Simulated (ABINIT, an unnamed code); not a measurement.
# Excitons of LiHF2 (R-3m): kernels and approximations, part 3 of 3

Aim: the absorption spectrum of LiHF2 (R-3m) with electron-hole interaction, and what each part of the kernel does.

ABINIT 10.8.3.22 (patched build) and the unnamed code; LDA and many-body steps on it, plane waves. Known limits of the many-body steps: not at the basis limit; bindings not settled in the k mesh.

So far. Step 9 (Dielectric constant by perturbation theory): The field response gives a mean ε∞ of 1.97, which the model screening below takes as its input. Step 11 (Empty states on the mesh, 6×6×6 mesh, 25 bands): On this mesh the gap is 8.142 eV.

## 13. Negative scissors

Level of this step: Bethe-Salpeter equation on LDA with a scissors shift, plane waves, norm-conserving pseudopotentials (ABINIT).

run.abi reads:

```
acell 3*1.0 Angstrom
rprim 
  1.466983587415 0.846963369091 4.366688724100
  -1.466983587415 0.846963369091 4.366688724100
  0.000000000000 -1.693926738182 4.366688724100
ntypat 3
znucl 3 1 9
natom 4
typat 1 2 3 3
xred 
  0.000000000000 0.000000000000 0.000000000000
  0.500000000000 0.500000000000 0.500000000000
  0.413301880000 0.413301880000 0.413301880000
  0.586698120000 0.586698120000 0.586698120000
pp_dirpath "pseudos"
pseudos "Li.upf, H.upf, F.upf"
ecut 36
ngkpt 4 4 4
nshiftk 1
shiftk 0 0 0
kptopt 1
chksymbreak 0
istwfk *1
occopt 1
irdwfk 1
optdriver 99
bs_calctype 1
mbpt_sciss -3.0 eV
bs_loband 6
nband 11
bs_exchange_term 1
bs_coulomb_term 11
bs_coupling 0
bs_algorithm 1
bs_freq_mesh 0 8 0.05 eV
zcut 0.15 eV
ecuteps 3.6
ecutwfn 18
inclvkb 2
irdscr 1
indata_prefix "in"
outdata_prefix "out"
tmpdata_prefix "tmp"
```

On the command line:

```bash
abinit run.abi > log
```

Numbers of over 12 decimals in the logs are rounded to 6 here.

The log of the run:

```text
.Version 10.8.3.22 of ABINIT. v10.8.2 released Aug 2026.

 Symmetries : space group R-3 m (#166); Bravais hR (rhombohedral)
[... echo of the input left out ...]
== DATASET  1 ==================================================================
-   mpi_nproc: 1, omp_nthreads: -1 (-1 if OMP is not activated)

--- !DatasetInfo
iteration_state: {dtset: 1, }
dimensions: {natom: 4, nkpt: 13, mband: 11, nsppol: 1, nspinor: 1, nspden: 1, mpw: 813, }
cutoff_energies: {ecut:  18.0, pawecutdg:  -1.0, }
electrons: {nelect:   1.80000000E+01, charge:   0.00000000E+00, occopt:   1.00000000E+00, tsmear:   1.00000000E-02, }

 Exciton: Calculation of dielectric properties by solving the Bethe-Salpeter equation
 in frequency domain and reciprocal space on a transitions basis set.
 Based on a program developed by L. Reining, V. Olevano, F. Sottile,
 S. Albrecht, and G. Onida. Incorporated in ABINIT by M. Giantomassi.

.Using double precision arithmetic ; gwpc =  8

[... cell and pseudopotentials left out ...]
--------------------------------------------------------------------------------

 ==== K-mesh for the wavefunctions ====
 Number of points in the irreducible wedge :    13
[... list of points left out ...]
 Together with 12 symmetry operations and time-reversal symmetry
 yields    64 points in the full Brillouin Zone.

 ==== Q-mesh for the screening function ====
 Number of points in the irreducible wedge :    13
[... list of points left out ...]
 Together with 12 symmetry operations and time-reversal symmetry
 yields    64 points in the full Brillouin Zone.

 vcoul_init : cutoff-mode = AUXILIARY_FUNCTION
 q-points for optical limit:   1
     1)      0.000010    0.000020    0.000030
 setmesh: FFT mesh size selected  =    25x   25x   25
          total number of points  =        15625

[...]
average of density, n =  0.081757
 r_s =    1.4293
 omega_plasma =   27.5816 [eV]

. Writing resonant excitonic Hamiltonian on file out_BSR; file size=   0.00 [Gb].
 Direct diagonalization of the resonant excitonic Hamiltonian, Matrix size= 512
. Using LAPACK sequential version.
 Excitonic eigenvalues in eV up to n=   32
   3.02897   3.03690   3.41852   3.72813   3.96044   4.05743   4.06519   4.19853
   4.20163   4.51185   4.65179   4.65649   4.71847   4.72010   4.77645   4.87026
   4.88994   5.02868   5.06851   5.08278   5.20493   5.25286   5.25431   5.26422
   5.27725   5.28873   5.31766   5.42735   5.51319   5.51565   5.57563   5.59060

 First excitonic eigenvalue=    3.03 [eV]
 Last  excitonic eigenvalue=   12.27 [eV]

 GW  direct gap       5.31  0.00 [eV]
 EXC direct gap       3.03  0.00 [eV]
 EXC binding energy   2.28  0.00 [eV]

 Excitonic eigenvalues up to the GW energy gap [eV]
  1 (  3.03  0.00)
  2 (  3.04  0.00)
  3 (  3.42  0.00)
[...]
25 (  5.28  0.00)
 26 (  5.29  0.00)

 Macroscopic dielectric function:
 omega [eV] <KS_RPA_nlf>  <GW_RPA_nlf>  <BSE>
   0.0000   1.3827   0.0000   1.5140   0.0000   1.8498   0.0000
   0.0500   1.3827   0.0000   1.5140   0.0001   1.8499   0.0006
   0.1000   1.3828   0.0001   1.5140   0.0002   1.8502   0.0012
[...]
0.4000   1.3832   0.0003   1.5151   0.0009   1.8561   0.0048
   0.4500   1.3833   0.0004   1.5154   0.0010   1.8578   0.0054

 Writing KS-RPA macroscopic dielectric function without local fields to file: out_RPA_NLF_MDF
 Writing GW-RPA macroscopic dielectric function without local fields to file: out_GW_NLF_MDF
 Writing EXC Macroscopic dielectric function to file: out_EXC_MDF

== END DATASET(S) ==============================================================
================================================================================

 -outvars: echo values of variables after computation  --------
           etotal      0.0000000000E+00
            nband          11
             nkpt          13
          spgroup         166
 [... the other variables as echoed above ...]

 Calculation completed.
```

The run ended normally, though the input holds a fault or crude settings.

The fault put into this input: negative scissors.

## 14. The runs together

| run | mesh | transitions | broadening (eV) | direct gap (eV) | lowest state (eV) | binding (eV) | mesh cell's term (eV) | tallest peak (eV) | height |
| --- | --- | --- | --- | --- | --- | --- | --- | --- | --- |
| excitons | 4×4×4 | 768 | 0.15 | 13.370 | 11.069 | 2.301 | 1.703 | 11.40 | 4.45 |
| triplet (no exchange term) | 4×4×4 | 640 | 0.15 | 13.370 | 10.996 | 2.374 | 1.703 | - | - |
| beyond Tamm-Dancoff | 4×4×4 | 640 | 0.15 | 13.370 | 11.070 | 2.300 | 1.703 | 11.40 | 4.17 |
| RPA with local fields (no direct term) | 4×4×4 | 768 | 0.15 | 13.370 | - | - | - | 18.40 | 1.94 |
| model screening | 4×4×4 | 768 | 0.15 | 13.370 | - | - | 1.632 | 11.50 | 4.22 |
| denser, shifted k mesh (6×6×6) | 6×6×6 | 2592 | 0.15 | 13.398 | - | - | 1.088 | 11.50 | 6.25 |

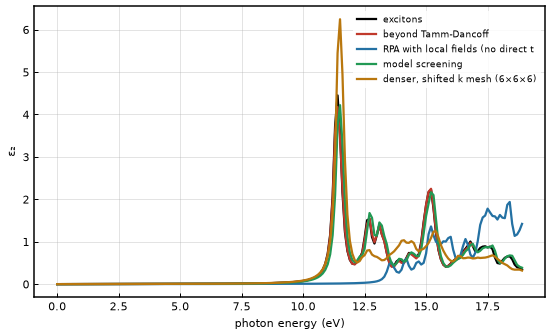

The spectra of the runs.

## 15. Results

| Quantity | Value |
| --- | --- |
| excitons | lowest state 11.069 eV (not settled in the k mesh) |
| triplet (no exchange term) | lowest state 10.996 eV (not settled in the k mesh) |
| beyond Tamm-Dancoff | lowest state 11.070 eV (not settled in the k mesh) |
| RPA with local fields (no direct term) | tallest peak 18.4 eV |
| model screening | tallest peak 11.5 eV |
| denser, shifted k mesh (6×6×6) | tallest peak 11.5 eV |

What this shows: On the 4×4×4 mesh the lowest exciton lies at 11.069 eV, 2.301 eV below the direct gap; one cell of the mesh carries a screened Coulomb term of 1.70 eV by a cubic estimate, rough for this lattice, so this binding is not shown settled. That state is dark or weak; the first strong one lies at 11.348 eV. Bindings below are those of the lowest state. Triplet (no exchange term), against «excitons (4×4×4)»: the lowest state moves by −0.074 eV (keys changed: bs_loband, bs_exchange_term and bs_freq_mesh). Triplets are dark. Beyond Tamm-Dancoff, against «excitons (4×4×4)»: the lowest state stays within 0.01 eV (keys changed: bs_loband, bs_coupling and bs_freq_mesh). RPA with local fields (no direct term), against «excitons (4×4×4)»: the tallest peak goes from 11.40 eV to 18.40 eV (keys changed: bs_coulomb_term, bs_algorithm, bs_haydock_niter and bs_haydock_tol). Model screening, against «excitons (4×4×4)»: the tallest peak goes from 11.40 eV to 11.50 eV (keys changed: bs_coulomb_term, bs_algorithm, irdscr, mdf_epsinf, irdden, bs_haydock_niter and bs_haydock_tol). Denser, shifted k mesh (6×6×6), against «model screening (4×4×4)»: the tallest peak stays (keys changed: ngkpt, shiftk, kptopt and ecuteps). For «beyond Tamm-Dancoff» the program prints the energy to 0.01 eV alone, so further digits and smaller shifts mean nothing. A rigid shift treats all transitions alike. In the G0W0 table the openings from the upper filled bands to the empty bands at the same k run from +5.11 to +5.62 eV (median +5.38), where the shift is +5.07 eV, so peaks stand off by such differences. Lines within a few meV of each other can be one level split by numerical noise, or distinct levels. Screening is static and electronic alone, and only transitions inside the band window count.

[Paths, hosts, dates, memory and timing lines, banners, echoed tables and standing remarks are left out of the program output.]

[Logs are printed without paths, hosts, clocks, repeated set-up lines and the standing remarks that a program may print on its own settings, such as how far it seeks lower states.]

[Runs of the session that timed out or met a known fault of the program may be left out.]

[Hosts, paths, dates, database ids (printed as entryN), source tags and the programs' standing remarks are cut or masked in the printed files.]

[G0W0 gaps are taken among the corrected bands and points alone; a level outside them can change the order at an edge.]

[Where the unnamed code stands beside ABINIT at settings called matched, ABINIT's density can come from a denser mesh and the files from another edition; pairs whose starting gaps differed by over 0.03 eV were left out, so agreement reads better than it is.]
